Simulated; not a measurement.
Geometry relaxation of CoCl$_{2}$ (part 1 of 2)

System: CoCl$_{2}$ (3 atoms in the cell).
Method: DFT PBE+U, scalar-relativistic, plane waves, PAW, Ueff = 3.3 eV on Co d, spin-polarised.

The structure derives from an entry of the Crystallography Open Database. Figures and captions count atoms from 1; the log counts them from 0 in places.

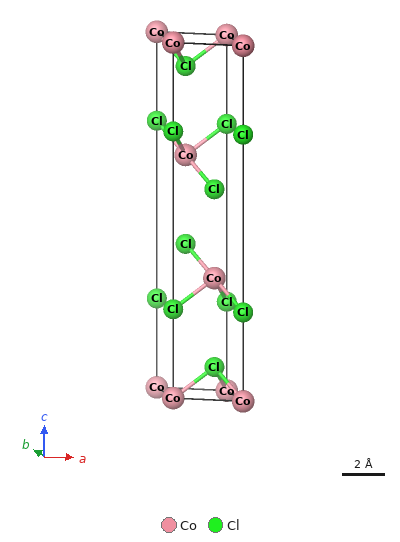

Fig. 1: The input geometry (ball-and-stick view of the cell 3 times as large as that of the calculation, set on its symmetry axes, seen slightly off an axis).

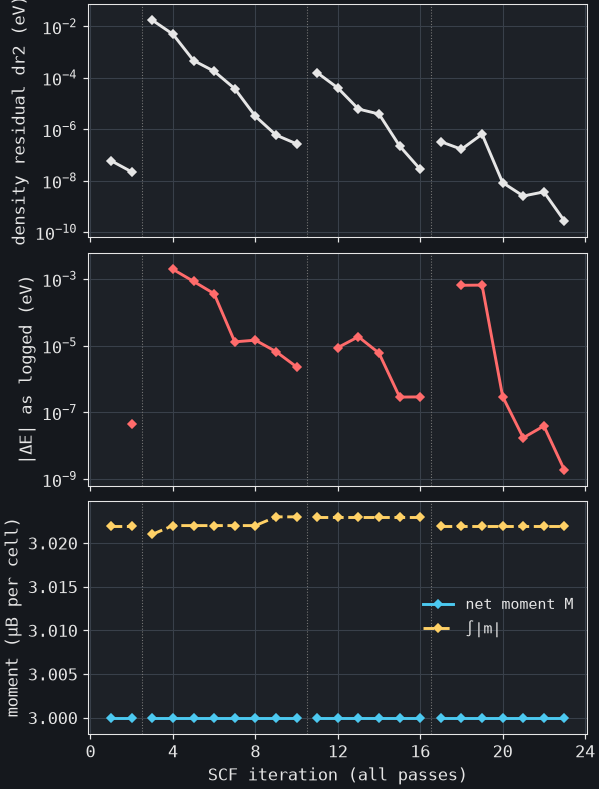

Fig. 2: Convergence of the self-consistent field: density residual dr2, size of the energy change and magnetic moment against the SCF iteration. The dotted lines part the SCF passes of the relaxation: geometry steps, rejected trials and re-solves on a re-selected basis. The passes take 2, 8, 6 and 7 iterations. The net moment stays at 3.0 μB per cell.

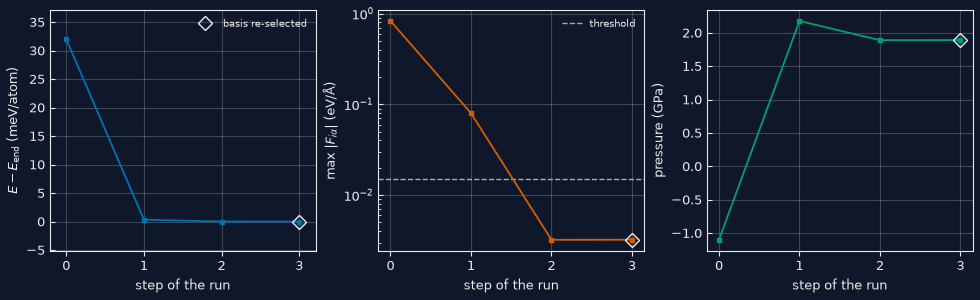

Fig. 3: Progress of the relaxation, step by step (the first geometry is step 0 here and step 1 in the log).

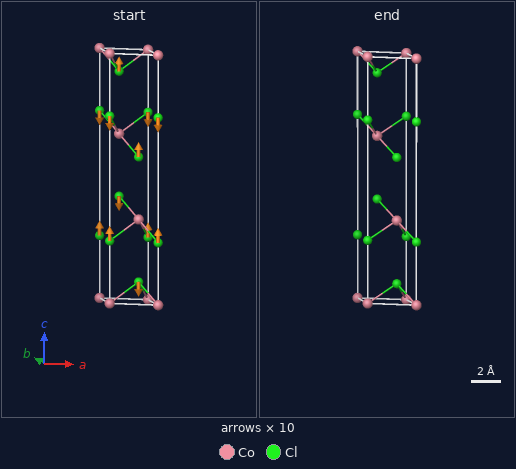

Fig. 4: Before (left) and after (right) the relaxation, at one scale (ball-and-stick view of the cell 3 times as large as that of the calculation, set on its symmetry axes, seen slightly off an axis). The orange arrows give the displacements (without the part carried along by the change of the cell), magnified 10 times. After 2 geometry steps the energy has fallen by 32.0 meV per atom. Largest force component: 0.83 eV/Å at the start, 0.0032 eV/Å at the end. Pressure: −1.10 GPa at the start and 1.89 GPa at the end. The largest moves relative to the cell, 0.10 Å, are those of Cl2 and Cl3. Co stays in place. The drawn cell changes at constant volume: a = b 3.544 → 3.568 Å (+0.7 %), c 17.430 → 17.199 Å (−1.3 %). Among the contacts that change: Co1–Cl2 2.509 → 2.451 Å. Among the angles that change: Cl2–Co1–Cl3 90.1° → 86.6°, Cl2–Co1–Cl2 89.9° → 93.4°, Co1–Cl3–Co1 89.9° → 93.4°. The space group stays R-3m (No. 166). A last SCF at the same geometry on a re-selected plane-wave basis shifts the energy by next to nothing (0.0 meV per atom). (Atoms are counted from 1 in the order of the input.)

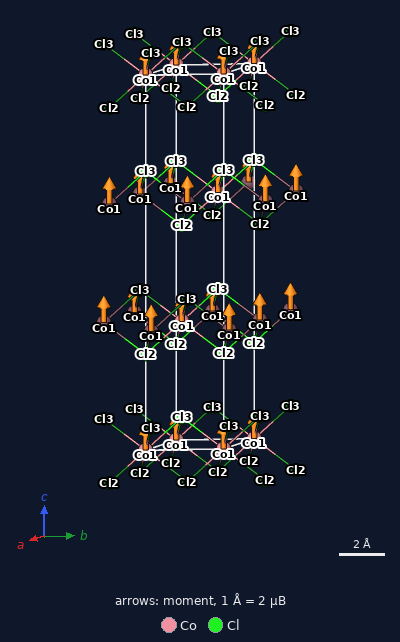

Fig. 5: Magnetic moments of the sites as orange arrows (ball-and-stick view of the cell 3 times as large as that of the calculation, set on its symmetry axes, seen slightly off an axis; neighbours outside the cell are drawn fainter; atoms are numbered from 1 in the order of the input); small moments hardly show. The run is collinear, so the axis drawn is arbitrary. Site moments: Co1 (2.62 μB); Cl2, Cl3 (0.12 μB). They are counted near the atoms and needn't add up to the moment of the cell.

The input and output of the run follow.

### Input file
```yaml
crystal:
  lattice:
    - [1.7719990606, 1.0230641346, 5.8099997815]
    - [-1.7719990606, 1.0230641346, 5.8099997815]
    - [0.0, -2.0461282693, 5.8099997815]
  atoms:
    - { symbol: Co, position: [0.0, 0.0, 0.0], spin: 2.91 }
    - { symbol: Cl, position: [0.25, 0.25, 0.25] }
    - { symbol: Cl, position: [0.75, 0.75, 0.75] }
basis:
  ecutwfc: 420
  ecutrho_ratio: 4
kpoints:
  mp_grid: { grid: [8, 8, 8] }
hamiltonian:
  xc: pbe
  hubbard: { sites: [{ species: Co, l: d, u_eff: 3.3 }] }
scf:
  occupations: { method: gaussian, width: 0.05 }
  lower_state_search: "off"
output:
  forces: true
  stress: true
  eigenvalues: true
  populations: true
magnetization:
  spin_polarized: true
relax:
  f_tol: 0.015
  max_steps: 40
  cell: { stress_tol: 0.15, fix: [volume] }
checkpoint:
  read: start.run
  write: ck
  compress: false
  write_wavefunctions: false
  write_every: 100000
```

Launched with:
```bash
dft run input.yaml --threads 4 --pin off --max-ram 6144MiB --backend cpu --events-out ev --progress --plain --runs-dir out
```

### Output
```
Warning: checkpoint.read: spin seed differs: saved b6d0b6a0de76…, current 873e39b82eb2…; the loaded state replaces the seed-built initial guess (but the starting_ns of a DFT+U solve that opens without the state's occupation matrices), so the run may converge into the producing seed's basin, or, where the symmetry group that follows from this deck's starting moments and starting_ns does not hold the saved magnetisation, lose that magnetisation at its first build. Where atoms have moved since the state was saved, this difference can also decide whether moments are moved with them. A self-consistent run of this deck without the state starts from its starting moments and, under a DFT+U term, its starting_ns
basis.fft_grid_basis auto: the FFT boxes are laid along the combinations [[1, 0, -1], [0, 1, -1], [0, 0, 1]] of the cell's own vectors, 3.544, 3.544 and 6.160 Å long. The dense box has 24×24×45 points. Along the cell's own vectors, as sized, it would have 45×45×45, 3.52 times as many. Of the 12 symmetry operations that the crystal satisfies within crystal.symmetry.tolerance (time reversal apart; of a slab, those that keep its plane) the dense box along the cell's own vectors carries 12, and the one as laid loses 8 of those. basis.fft_grid_basis: typed keeps the cell's own vectors: state it where this run's energies or levels are differenced outside the engine with another run's, or held beside a run that keeps those vectors.
Co: projections on atomic orbitals take those of the free atom [Ne] 3s2 3p6 3d7 4s2, of charge +0.00 (hamiltonian.pseudopotentials.projection_atoms); the dataset's partial waves leave at most 1.4e-6 of an orbital's norm unspanned inside its sphere
Cl: projections on atomic orbitals take those of the free atom [Ne] 3s2 3p5, of charge +0.00 (hamiltonian.pseudopotentials.projection_atoms); the dataset's partial waves leave at most 2.1e-7 of an orbital's norm unspanned inside its sphere
Engine: dft, aarch64-unknown-linux-gnu
Pseudopotentials: kind: paw
Pseudopotential: Co, paw, valence charge 17, recommended cutoff 420 eV (normal), Co.paw
Pseudopotential: Cl, paw, valence charge 7, recommended cutoff 420 eV (normal), Cl.paw
Functional definition: PBE
  parameter kappa = 0.804
  parameter beta = 0.06672455060314922
  exchange = pbe_x(kappa = kappa, mu = beta*pi^2/3)
  correlation = pbe_c(beta = beta)
Crystal: 3 atoms, lattice volume = 63.197 Å³
Basis set: ecut = 420 eV, 1219 PW (Γ), FFT grids on a1−a3, a2−a3, a3, exchange–correlation on 48×48×90 points (8 copies of the dense FFT grid, shifted against one another)
Bands: 21, of which v1, the nominal top of the filled ones, is band 16 counted from 1 (15 counted from 0)
Symmetry: 12 space group operations
Space group: R-3m (ITA 166), of the structure as read, at distance tolerance 4.0e-5 Å
Magnetic group: BNS 166.97 (UNI 1327), of the structure as read, at distance tolerance 4.0e-5 Å
k-points: 65 of 512
Non-local potential: Co, projectors of the file, l = 0: 3, l = 1: 2, l = 2: 3, l = 3: 1
Non-local potential: Cl, projectors of the file, l = 0: 2, l = 1: 2, l = 2: 2
PAW form: soft (Blöchl's): semilocal exchange-correlation on the pseudo side does not see the compensation charge
PAW one-centre angular grid: Co, 590 points (default); XC on 64 Gauss nodes
PAW one-centre angular grid: Cl, 110 points (default); XC on 64 Gauss nodes
Initial density: read from a saved state, or passed on in memory by an earlier SCF of this step, an earlier step, the calling program or the single point that the run made first
Starting moments: Σ|m| = 2.91 μB on 1 of 3 sites; this step starts from the density that it was given
Initial wavefunctions: pseudopotential atomic-orbital guess
Functional: x = pbe(κ = 0.804, μ = 0.2195149727645171), c = pbe(β = 0.06672455060314922)
iter 1 solved again at ethr=1.48e-7 eV; its pass at ethr=3.10e-3 eV (dr2=4.59e-5 eV) is discarded
SCF iter   1: F=—  HF=-7286.096718 eV  |F-HF|=—  |Δ(HF+E_count)|=         —  Δρ=8.64e-6 (↑8.64e-6 ↓5.44e-6)  dr2=5.97e-8  dr2_m=1.03e-8  M=3.000 μB ∫|m|=3.022 μB  β_m=0.30  ethr=1.48e-7  ⟨swp⟩=3.2  Hψ=20022  notcnv=0
preconditioner: auto → none  [insulator: Δε(μ)=2.426 eV  Ē_g=11.237 eV  σ=0.050 eV  W_gap=1.00  n_scr=16 (ndim 8)  ℏωp=22.4 eV  f_vac=0.070  D(μ)=0.00/eV (n_scr^D=0)  ε∞_Penn≈5.0]
SCF iter   2: F=-7286.096718 eV  HF=-7286.096718 eV  |F-HF|=1.76e-8  |Δ(HF+E_count)|=   4.62e-8  Δρ=5.70e-6 (↑5.70e-6 ↓4.89e-6)  dr2=2.20e-8  dr2_m=7.18e-9  M=3.000 μB ∫|m|=3.022 μB  ethr=1.93e-10  ⟨swp⟩=6.3  Hψ=11880  notcnv=0
SCF 1 converged in 2 iterations: F = -7286.096718 eV  dr2 = 2.20e-8
  greatest PAW one-centre occupation: 1.003 electrons in one spin orbital (limit 2), on the Co atom at site 0 (counted from 0), in its partial waves of l = 1
relax step   1: F+E_penalty+E_count = -7286.09671845 eV  Δ(F+E_penalty+E_count) = +0.000e0 eV  max|allowed force component| = 8.307e-1 eV/Å  Δτ_max = 0.0000 Å  P = -1.100 GPa  Ω = 63.197 Å³  fix = [volume]  reactions: volume -1.100 GPa  (2 SCF iters, dr2 threshold 1.00e-7 eV, accepted)
Basis set: ecut = 420 eV, 1225 PW (Γ), FFT grids on a1−a3, a2−a3, a3, exchange–correlation on 48×48×90 points (8 copies of the dense FFT grid, shifted against one another)
Initial density: handed on by an earlier stage of this run
Initial wavefunctions: those handed on with the density
iter 1 solved again at ethr=5.56e-5 eV; its pass at ethr=3.10e-3 eV (dr2=1.72e-2 eV) is discarded
SCF iter   1: F=—  HF=-7286.192413 eV  |F-HF|=—  |Δ(HF+E_count)|=         —  Δρ=4.38e-3 (↑2.24e-3 ↓4.38e-3)  dr2=1.76e-2  dr2_m=1.58e-3  M=3.000 μB ∫|m|=3.021 μB  β_m=0.30  ethr=5.56e-5  ⟨swp⟩=1.1  Hψ=15651  notcnv=0
preconditioner: auto → none  [insulator: Δε(μ)=2.443 eV  Ē_g=11.502 eV  σ=0.050 eV  W_gap=1.00  n_scr=16 (ndim 8)  ℏωp=22.4 eV  f_vac=0.116  D(μ)=0.00/eV (n_scr^D=0)  ε∞_Penn≈4.8]
SCF iter   2: F=—  HF=-7286.190466 eV  |F-HF|=—  |Δ(HF+E_count)|=   1.95e-3  Δρ=2.90e-3 (↑1.51e-3 ↓2.90e-3)  dr2=5.01e-3  dr2_m=9.16e-4  M=3.000 μB ∫|m|=3.022 μB  β_m=0.46  ethr=5.56e-5  ⟨swp⟩=2.2  Hψ=3613  notcnv=0
SCF iter   3: F=—  HF=-7286.191317 eV  |F-HF|=—  |Δ(HF+E_count)|=   8.51e-4  Δρ=1.04e-3 (↑5.18e-4 ↓1.04e-3)  dr2=4.74e-4  dr2_m=1.66e-4  M=3.000 μB ∫|m|=3.022 μB  β_m=0.51  ethr=1.61e-5  ⟨swp⟩=2.2  Hψ=4190  notcnv=0
SCF iter   4: F=—  HF=-7286.191680 eV  |F-HF|=—  |Δ(HF+E_count)|=   3.63e-4  Δρ=5.17e-4 (↑1.97e-4 ↓5.17e-4)  dr2=1.81e-4  dr2_m=3.48e-5  M=3.000 μB ∫|m|=3.022 μB  β_m=0.49  ethr=1.53e-6  ⟨swp⟩=2.0  Hψ=4161  notcnv=0
SCF iter   5: F=—  HF=-7286.191693 eV  |F-HF|=—  |Δ(HF+E_count)|=   1.31e-5  Δρ=2.13e-4 (↑1.89e-4 ↓2.13e-4)  dr2=3.80e-5  dr2_m=9.35e-6  M=3.000 μB ∫|m|=3.022 μB  β_m=0.55  ethr=5.83e-7  ⟨swp⟩=2.2  Hψ=4121  notcnv=0
SCF iter   6: F=—  HF=-7286.191708 eV  |F-HF|=—  |Δ(HF+E_count)|=   1.47e-5  Δρ=1.05e-4 (↑4.89e-5 ↓1.05e-4)  dr2=3.22e-6  dr2_m=2.25e-6  M=3.000 μB ∫|m|=3.022 μB  β_m=0.65  ethr=1.23e-7  ⟨swp⟩=2.4  Hψ=4298  notcnv=0
SCF iter   7: F=—  HF=-7286.191714 eV  |F-HF|=—  |Δ(HF+E_count)|=   6.69e-6  Δρ=5.61e-5 (↑1.16e-5 ↓5.61e-5)  dr2=5.98e-7  dr2_m=5.10e-7  M=3.000 μB ∫|m|=3.023 μB  β_m=0.83  ethr=1.04e-8  ⟨swp⟩=2.0  Hψ=4680  notcnv=0
SCF iter   8: F=-7286.191716 eV  HF=-7286.191717 eV  |F-HF|=1.94e-7  |Δ(HF+E_count)|=   2.33e-6  Δρ=1.88e-5 (↑7.14e-6 ↓1.88e-5)  dr2=2.71e-7  dr2_m=5.35e-8  M=3.000 μB ∫|m|=3.023 μB  ethr=9.68e-10  ⟨swp⟩=5.3  Hψ=12399  notcnv=0
SCF 2 converged in 8 iterations: F = -7286.191716 eV  dr2 = 2.71e-7
relax step   2: F+E_penalty+E_count = -7286.19171636 eV  Δ(F+E_penalty+E_count) = -9.500e-2 eV  max|allowed force component| = 8.005e-2 eV/Å  Δτ_max = 0.1153 Å  P = +2.177 GPa  Ω = 63.197 Å³  fix = [volume]  reactions: volume +2.177 GPa  (8 SCF iters, dr2 threshold 3.00e-7 eV, accepted)
iter 1 solved again at ethr=4.35e-7 eV; its pass at ethr=3.10e-3 eV (dr2=1.35e-4 eV) is discarded
```

The PBE+U fixed-volume relaxation behind this (3 atoms in its input) took 13 s (wall time) on 4 threads of Arm Neoverse V1, with a peak memory of 0.5 GiB. The host was shared, so the time is rough. The program was a development build.
